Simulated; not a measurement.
# Ba2H3I (P-3m1): relaxations under a series of pressures from a Python script

How does Ba2H3I (P-3m1) give way under pressure? A script is to give relaxations under a series of pressures; the system is Ba2H3I (P-3m1).

Computed with an electronic-structure code, driven from Python. Level of theory: DFT PBEsol, plane waves, PAW.

### 1 Starting point

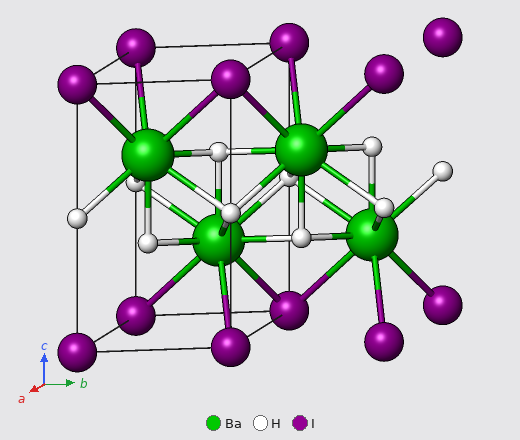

The structure that the script starts from, seen slightly off an axis (barium green, hydrogen white, iodine purple). 1×2×1 cells are drawn. Atoms on cell faces are repeated.

The script holds or builds the structure itself.

### 2 The script

compress.py

```python
from dataclasses import dataclass

import dft as az
import numpy as np
import pandas as pd


@dataclass(frozen=True)
class Options:
    xc: str = "PBEsol"
    kmesh: tuple[int, ...] = (6, 6, 2)
    smearing: str = "fixed"
    scf_tol: float = 1e-10


settings = Options()

def edges_and_angles(cell):
    cell = np.asarray(cell)
    a, b, c = np.linalg.norm(cell, axis=1)
    cosines = cell[1] @ cell[2] / (b * c), cell[0] @ cell[2] / (a * c), cell[0] @ cell[1] / (a * b)
    return (a, b, c, *np.degrees(np.arccos(cosines)))


def main() -> None:
    xtal = (
        az.Lattice.from_parameters(4.536403, 4.536403, 8.119554, alpha=90, beta=90, gamma=120)
        .space_group(164)
        .atom("Ba", [2 / 3, 1 / 3, 0.684719])
        .atom("H", [2 / 3, 1 / 3, 0.356101])
        .atom("H", [0.0, 0.0, 0.5])
        .atom("I", [0.0, 0.0, 0.0])
    )

    job = (
        xtal.calculation()
        .functional(settings.xc)
        .pseudopotentials("paw")
        .kpoints(*settings.kmesh, center="gamma")
        .occupations(settings.smearing)
        .scf(tolerance=settings.scf_tol)
    )

    rows = []
    for pressure in [0, 10, 20, 30, 40]:
        out = job.relax(cell=True, pressure=pressure, force_tolerance=0.02).run()
        cell = out.lattice.cell_ang
        n_atoms = len(out.lattice.sites)
        volume = abs(np.linalg.det(cell)) / n_atoms
        enthalpy = out.report["free_energy_ev"] / n_atoms + pressure * volume / 160.21766
        rows.append((pressure, volume, enthalpy, *edges_and_angles(cell)))
        print(f"{pressure} GPa done: {volume:.4f} A^3/atom")

    table = pd.DataFrame(rows, columns=["P_GPa", "V_A3_atom", "H_eV_atom", "a", "b", "c", "alpha", "beta", "gamma"])
    print(table.round(4).to_string(index=False))
    p, v = np.array([row[0] for row in rows], float), np.array([row[1] for row in rows])
    print("mean bulk modulus between rows (GPa):", np.round(-np.diff(p) / np.diff(np.log(v)), 1))


if __name__ == "__main__":
    main()
```

### 3 The input behind the calls

The engine receives this input (first run):

```yaml
crystal:
  lattice:
    a: 4.536403
    b: 4.536403
    c: 8.119554
    alpha: 90.0
    beta: 90.0
    gamma: 120.0
  space_group: 164
  atoms:
    - { symbol: Ba, position: [0.6666666666666666, 0.3333333333333333, 0.684719] }
    - { symbol: H, position: [0.6666666666666666, 0.3333333333333333, 0.356101] }
    - { symbol: H, position: [0.0, 0.0, 0.5] }
    - { symbol: I, position: [0.0, 0.0, 0.0] }
kpoints:
  mp_grid:
    grid: [6, 6, 2]
    shift: [0.0, 0.0, 0.0]
hamiltonian:
  xc: pbesol
  pseudopotentials:
    kind: paw
scf:
  convergence:
    dr2_threshold: 1.0e-10
  occupations:
    method: fixed
relax:
  f_tol: 0.02
  cell:
    p_target: 0.0
```

### 4 Launch

Launch:

```bash
$ python compress.py
```

What it wrote:

```text
DeckWarning: basis.ecutwfc = 420 eV, auto-derived from the records' recommended cutoffs: set by Ba (normal level)
0 GPa done: 22.4806 A^3/atom
10 GPa done: 18.1959 A^3/atom
20 GPa done: 15.9573 A^3/atom
30 GPa done: 14.5104 A^3/atom
40 GPa done: 13.4931 A^3/atom
 P_GPa  V_A3_atom  H_eV_atom      a      b      c  alpha  beta  gamma
     0    22.4806 -3201.6580 4.4320 4.4320 7.9293   90.0  90.0  120.0
    10    18.1959 -3200.4107 4.1761 4.1761 7.2287   90.0  90.0  120.0
    20    15.9573 -3199.3503 4.0528 4.0528 6.7307   90.0  90.0  120.0
    30    14.5104 -3198.4027 3.9533 3.9533 6.4323   90.0  90.0  120.0
    40    13.4931 -3197.5306 3.8669 3.8669 6.2519   90.0  90.0  120.0
mean bulk modulus between rows (GPa): [ 47.3  76.2 105.2 137.6]
```

(Warnings from the package without file and line.)

Run time: 2.6 min. Hardware: 1 thread of Arm Neoverse V1, shared host; peak memory 0.54 GiB.

### 5 The runs side by side

The 5 runs, in the order started:

```
run  pressure asked (GPa)  energy from run 1 (meV/atom)  final volume (Å³/atom)  pressure (GPa)  gap on the mesh (eV)  SCF cycles in all  CPU time (s)
  1                     0                          0.00                   22.48           -0.04                  2.02                 48            21
  2                    10                        111.58                   18.20            9.99                  2.14                 62            27
  3                    20                        315.73                   15.96           20.00                  2.51                 73            31
  4                    30                        538.34                   14.51           29.96                  2.00                 77            33
  5                    40                        758.74                   13.49           40.00                  1.46                 94            40
```

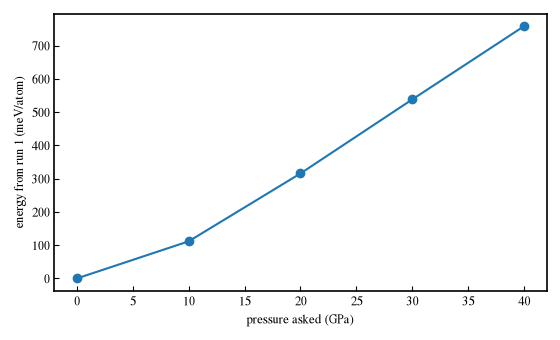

Energy against pressure asked; lines join the points.

### 6 How the relaxation of run 1 went

Relaxation path:

```
step  E - E(step 1) (eV/cell)  largest force component (eV/Å)  pressure (GPa)  volume (Å³)
   1                   0.0000                          0.0547           -1.99       144.71
   2                  -0.0468                          0.3994            0.57       133.30
   3                   0.1026                          1.0605            1.36       129.54
   4                  -0.0674                          0.0151           -0.18       135.57
   5                  -0.0682                          0.0111           -0.03       134.88
   6                  -0.0661                          0.0112           -0.04       134.88
```

Step 1 is the start. Step 6 repeats the geometry before it on a plane-wave basis chosen anew for that cell, so its energy need not be comparable with the rows above. Step 3 was tried and not accepted.

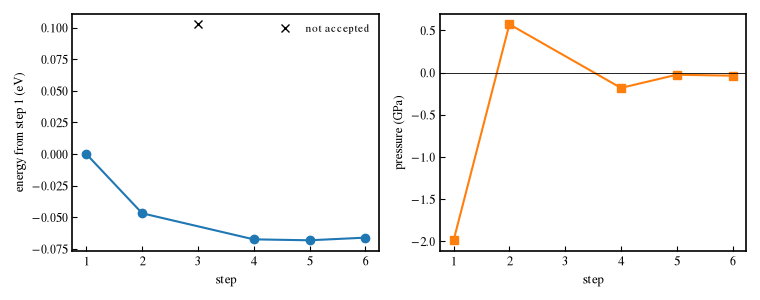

Energy and pressure along the relaxation.

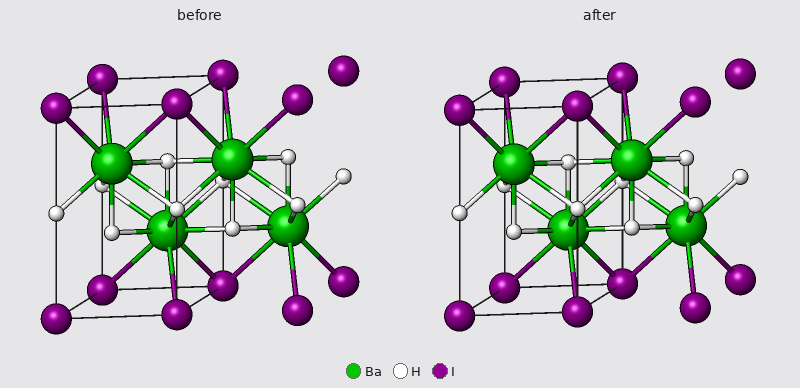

Before and after, at one scale.

«Before» is this run's own start.

|  | before | after | change |
| --- | --- | --- | --- |
| a (Å) | 4.536 | 4.432 | -2.3 % |
| b (Å) | 4.536 | 4.432 | -2.3 % |
| c (Å) | 8.120 | 7.929 | -2.3 % |
| volume (Å³/atom) | 24.12 | 22.48 | -6.8 % |
| shortest distance (Å) | 2.640 | 2.581 | -2.2 % |
| space group (0.01 Å) | P-3m1 | P-3m1 | same |

The run keeps the 12 symmetry operations of the start, so it could not have lowered the symmetry.

### 7 Path of the relaxation of run 5

Step by step:

```
step  E - E(step 1) (eV/cell)  largest force component (eV/Å)  pressure (GPa)  volume (Å³)
   1                   0.0000                          0.0547           -1.99       144.71
   2                   0.0218                          0.1766            3.05       124.50
   3                   0.8496                          0.2333           12.77       106.08
   4                   2.8673                          0.4524           29.98        90.01
   5                   4.3419                          0.5851           40.62        82.49
   6                   4.4556                          0.3184           41.12        81.34
   7                   4.5087                          0.5222           39.70        80.90
   8                   4.4777                          0.0340           40.16        80.97
   9                   4.4598                          0.0030           39.91        81.04
  10                   4.4730                          0.0002           40.00        80.99
  11                   4.4797                          0.0006           39.95        80.99
  12                   4.4864                          0.0001           40.00        80.96
  13                   4.4864                          0.0001           40.00        80.96
```

Step 1 is the start. Steps 11, 13 each repeat the geometry before them on a plane-wave basis chosen anew, so the energy can jump there without any move.

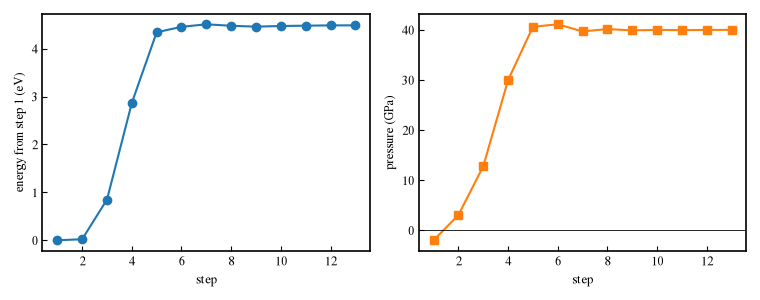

Energy and pressure along the relaxation.

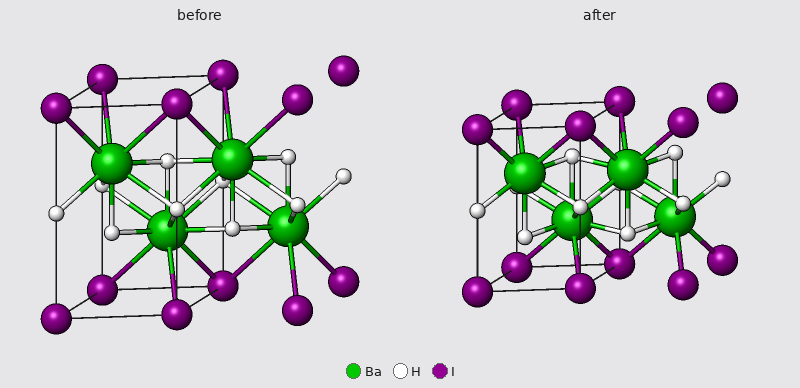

Before and after, at one scale.

«Before» is this run's own start.

|  | before | after | change |
| --- | --- | --- | --- |
| a (Å) | 4.536 | 3.867 | -14.8 % |
| b (Å) | 4.536 | 3.867 | -14.8 % |
| c (Å) | 8.120 | 6.252 | -23.0 % |
| volume (Å³/atom) | 24.12 | 13.49 | -44.1 % |
| shortest distance (Å) | 2.640 | 2.252 | -14.7 % |
| space group (0.01 Å) | P-3m1 | P-3m1 | same |

Forces and stress were held to the start's 12 operations: a distortion of lower symmetry was not tested.

Under a set pressure the enthalpy E + pV is minimised, so E itself may rise.

### 8 What came out

| quantity | value |
| --- | --- |
| bulk modulus between neighbouring pressures | 47.3 to 137.6 GPa |
| runs compared | 5 |
| range of energy | 758.74 meV/atom |

What this shows: The crystal stiffens as it is compressed. The volume falls from 22.48 Å³ an atom at 0 GPa to 13.49 at 40 GPa, by 40.0 %. Between 0 and 10 GPa, -V dP/dV is about 47 GPa, a mean over that step. In run 1, over 3 moves the cell shrank by 6.8 % in volume, and the space group stayed P-3m1. In run 5, the volume shrank by 44.1 % over 10 moves under the 40 GPa asked, and the space group stayed P-3m1. What to keep in mind:
- At a fixed pressure a relaxation lowers the enthalpy F + PV, while F alone can rise.
- The structure comes from a database of computed cells and needn't be a stable or known phase.
- Symmetry holds the cell in this phase, so another phase that may be stable under pressure is not reached.
